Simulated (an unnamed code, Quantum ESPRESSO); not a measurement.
**KBr (Pm-3m): a worked LO-TO splitting**

How high does the longitudinal optical mode of KBr (Pm-3m) lie, given the transverse one, the Born charge and ε∞?

Method: DFT LDA, scalar-relativistic, plane waves, JTH PAW pseudopotentials, in Quantum ESPRESSO 7.5.

**1. The relaxed structure**

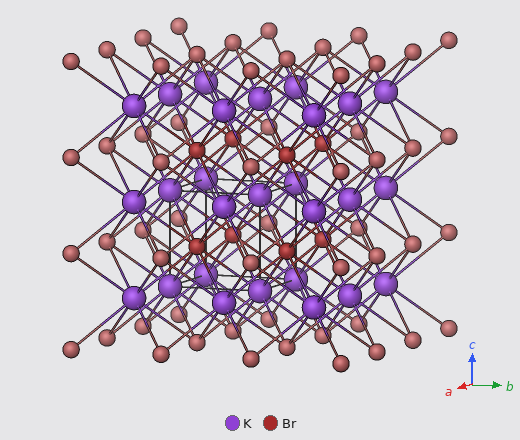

The cell as given, slightly off an axis (potassium purple, bromine red). 2×2×2 cells are drawn. Some periodic images of atoms are drawn too.

This is the cell after its relaxation at this level of theory, not the database cell from which that began.

**2. What the response run gave**

A linear-response run on the relaxed cell, with the response to an electric field; only its zone-centre results are used. Cutoff 40 Ry, k mesh 6×6×6.

Output:

```text
[banners, grids, parts of the stress and lines that vanish by symmetry left out]
Program PHONON v.7.5
     Reading xml data from directory:

[...]
Exchange-correlation= PW
                           (   1   4   0   0   0   0   0)
[...]
(   4 q-points):
[...]
kinetic-energy cut-off    =      40.0000  Ry
     charge density cut-off    =     200.0000  Ry
     convergence threshold     =      1.0E-18
[...]
Exchange-correlation= PW
                           (   1   4   0   0   0   0   0)
[...]
q = (   0.0000000   0.0000000   0.0000000 )
     49 Sym.Ops. (with q -> -q+G )
     G cutoff =  265.7521  (  18037 G-vectors)     FFT grid: ( 36, 36, 36)
     G cutoff =  212.6017  (  13037 G-vectors)  smooth grid: ( 30, 30, 30)
     number of k points=    20
[...]
Mode symmetry, O_h (m-3m)  point group:
[...]
Dielectric constant
[...]
End of electric fields calculation
          Dielectric constant in cartesian axis
          (       3.147080664       0.000000000       0.000000000 )
          (       0.000000000       3.147080664       0.000000000 )
          (       0.000000000       0.000000000       3.147080664 )
          Effective charges (d Force / dE) in cartesian axis without acoustic sum rule applied (asr)
           atom    1  K     Mean Z*:        1.19606
      Ex  (        1.19606        0.00000        0.00000 )
      Ey  (        0.00000        1.19606        0.00000 )
      Ez  (        0.00000        0.00000        1.19606 )
           atom    2  Br    Mean Z*:       -1.20316
      Ex  (       -1.20316        0.00000        0.00000 )
      Ey  (        0.00000       -1.20316        0.00000 )
      Ez  (        0.00000        0.00000       -1.20316 )
          Effective charges Sum: Mean:       -0.00710
[...]
Effective charges (d Force / dE) in cartesian axis with asr applied:
           atom    1  K     Mean Z*:        1.19961
[...]
atom    2  Br    Mean Z*:       -1.19961
[...]
Representation #   1 modes #   1   2   3
[...]
End of self-consistent calculation
     Convergence has been achieved
     Representation #   2 modes #   4   5   6
[...]
End of self-consistent calculation
     Convergence has been achieved
[...]
Dielectric constant in cartesian axis
          (       3.147080664       0.000000000       0.000000000 )
          (       0.000000000       3.147080664       0.000000000 )
          (       0.000000000       0.000000000       3.147080664 )
          Effective charges (d Force / dE) in cartesian axis without acoustic sum rule applied (asr)
[...]
End of self-consistent calculation
     Convergence has been achieved
     Representation #   3 mode #   4
[...]
Convergence has been achieved
     Representation #   4 modes #   5   6
[...]
Convergence has been achieved
[...]
q = (    0.000000000   0.000000000  -0.500000000 )
[...]
freq (    1) =       1.732553 [THz] =      57.791750 [cm-1]
     freq (    2) =       1.732553 [THz] =      57.791750 [cm-1]
     freq (    3) =       2.443003 [THz] =      81.489805 [cm-1]
     freq (    4) =       2.443003 [THz] =      81.489805 [cm-1]
     freq (    5) =       3.314497 [THz] =     110.559703 [cm-1]
     freq (    6) =       4.706465 [THz] =     156.990761 [cm-1]
[...]
Mode symmetry, D_4h(4/mmm) point group:
     freq (   1-   2) =         57.8  [cm-1]   --> E_g  X_5  M_5
     freq (   3-   4) =         81.5  [cm-1]   --> E_u  X_5' M_5'
     freq (   5-   5) =        110.6  [cm-1]   --> A_1g X_1  M_1
     freq (   6-   6) =        157.0  [cm-1]   --> A_2u X_4' M_4'
[...]
Mode symmetry, D_4h(4/mmm) point group:
[...]
Representation #   1 mode #   1
[...]
Convergence has been achieved
     Representation #   2 mode #   2
[...]
Convergence has been achieved
     Representation #   3 modes #   3   4
[...]
Convergence has been achieved
     Representation #   4 modes #   5   6
[...]
Convergence has been achieved
[...]
q = (    0.000000000  -0.500000000  -0.500000000 )
[...]
freq (    1) =       1.479332 [THz] =      49.345209 [cm-1]
     freq (    2) =       2.285172 [THz] =      76.225123 [cm-1]
     freq (    3) =       2.564151 [THz] =      85.530886 [cm-1]
     freq (    4) =       2.564151 [THz] =      85.530886 [cm-1]
     freq (    5) =       3.905883 [THz] =     130.286237 [cm-1]
     freq (    6) =       3.905883 [THz] =     130.286237 [cm-1]
[...]
Mode symmetry, D_4h(4/mmm) point group:
     freq (   1-   1) =         49.3  [cm-1]   --> B_1u X_2' M_2'
     freq (   2-   2) =         76.2  [cm-1]   --> A_2u X_4' M_4'
     freq (   3-   4) =         85.5  [cm-1]   --> E_u  X_5' M_5'
     freq (   5-   6) =        130.3  [cm-1]   --> E_u  X_5' M_5'
[...]
Mode symmetry, O_h (m-3m)  point group:
[...]
Representation #   1 modes #   1   2   3
[...]
End of self-consistent calculation
     Convergence has been achieved
     Representation #   2 modes #   4   5   6
[...]
End of self-consistent calculation
     Convergence has been achieved
[...]
q = (   -0.500000000  -0.500000000  -0.500000000 )
[...]
freq (    1) =       2.892522 [THz] =      96.484164 [cm-1]
     freq (    2) =       2.892522 [THz] =      96.484164 [cm-1]
     freq (    3) =       2.892522 [THz] =      96.484164 [cm-1]
     freq (    4) =       3.527656 [THz] =     117.669948 [cm-1]
     freq (    5) =       3.527656 [THz] =     117.669948 [cm-1]
     freq (    6) =       3.527656 [THz] =     117.669948 [cm-1]
[...]
Mode symmetry, O_h (m-3m)  point group:
     freq (   1-   3) =         96.5  [cm-1]   --> T_2g G_25' G_5+
     freq (   4-   6) =        117.7  [cm-1]   --> T_1u G_15  G_4-

   JOB DONE.
```

```csv
quantity,value
cell volume Ω (Å³),56.301
mass of K (u),39.098
mass of Br (u),79.904
"Born charge of K, raw (e)",1.196
"Born charge of Br, raw (e)",-1.203
ε∞,3.147
ω(TO) after the sum rule (cm⁻¹),106.3
```

**3. The calculation**

The charges must sum to zero over the cell; taking off their mean, -0.004 e, leaves Z* = 1.200 e on K. In the polar mode K moves against Br, so the reduced mass is μ = 39.10 × 79.90 / 119.00 = 26.253 u.

A longitudinal wave builds up a field that adds to the restoring force: ω(LO)² = ω(TO)² + 4π Z*² / (μ Ω ε∞), in Hartree atomic units. With μ = 47855 electron masses and Ω = 379.94 bohr³ the second term is 3.1606e-07 Ha², or 15224 cm⁻² (1 Ha = 219474.6 cm⁻¹).

So ω(LO) = √(11291 + 15224) = 162.8 cm⁻¹, and by the Lyddane-Sachs-Teller relation ε₀ = ε∞ (ω(LO)/ω(TO))² = 7.39.

**4. Check against the program**

The analysis program adds the same non-analytic term to the full matrix, here for q along (1 0 0).

Output:

```text
[banner, memory and clock lines left out]
Program DYNMAT v.7.5

     Reading Dynamical Matrix from file x.dyn1
     ...Force constants read
     ...epsilon and Z* read

     Polarizability (A^3 units)
     multiply by 0.582855 for Clausius-Mossotti correction
         9.619478    0.000000    0.000000
         0.000000    9.619478    0.000000
         0.000000    0.000000    9.619478

     IR activities are in (D/A)^2/amu units

# mode   [cm-1]    [THz]      IR
    1     -0.00   -0.0000    0.0000
    2     -0.00   -0.0000    0.0000
    3      0.00    0.0000    0.0000
    4    106.26    3.1856    1.2647
    5    106.26    3.1856    1.2647
    6    162.83    4.8816    1.2647
```

ε₀ comes from the program's run without a direction of q.

```csv
quantity,by hand,program
ω(LO) (cm⁻¹),162.8,162.8
ε₀,7.39,7.39
```

**5. Results**

* TO mode: 106.3 cm⁻¹
* LO mode: 162.8 cm⁻¹
* static dielectric constant: 7.390

What this shows: The LO mode of KBr (Pm-3m) lies at 163 cm⁻¹, 57 cm⁻¹ above the TO mode; the formula meets the program within 0.1 cm⁻¹, as it must for a cubic crystal with one polar mode. ω(LO)² − ω(TO)² goes with Z*²/ε∞: an error of 5 % in ε∞ would move the LO mode by 2.2 cm⁻¹, and semilocal functionals tend to overestimate ε∞. These are harmonic values at zero temperature, at the volume of this functional, for the structure held cubic; stability elsewhere in the zone is no part of this calculation.

Measured cost of this study's runs, whether or not they are used above (LDA, KBr, 2 atoms, k-mesh 6×6×6, cutoff 40 Ry), on shared hosts:

| program | run | q-mesh | hardware | runs | wall time |
| --- | --- | --- | --- | --- | --- |
| Quantum ESPRESSO's pw.x | SCF | – | 4 MPI ranks of Arm Neoverse V2 | 1 | 3.5 s |
| Quantum ESPRESSO's ph.x | phonons by linear response | 2×2×2 | 4 MPI ranks of Arm Neoverse V2 | 1 | 1.8 min |
| Quantum ESPRESSO's dynmat.x | zone-centre modes, IR and Raman | – | 1 thread of Arm Neoverse V2 | 2 | 0.46 s each |

Each time is that of one step. Some steps read the files of earlier runs, which need not all be listed here.

[Host names and launcher messages were left out of these logs when they were recorded.]

[Logs are printed without paths, hosts, clocks, repeated set-up lines and the standing remarks that a program may print on its own settings, such as how far it seeks lower states.]

[Hosts, paths, dates, database ids (printed as entryN), source tags and the programs' standing remarks are cut or masked in the printed files.]
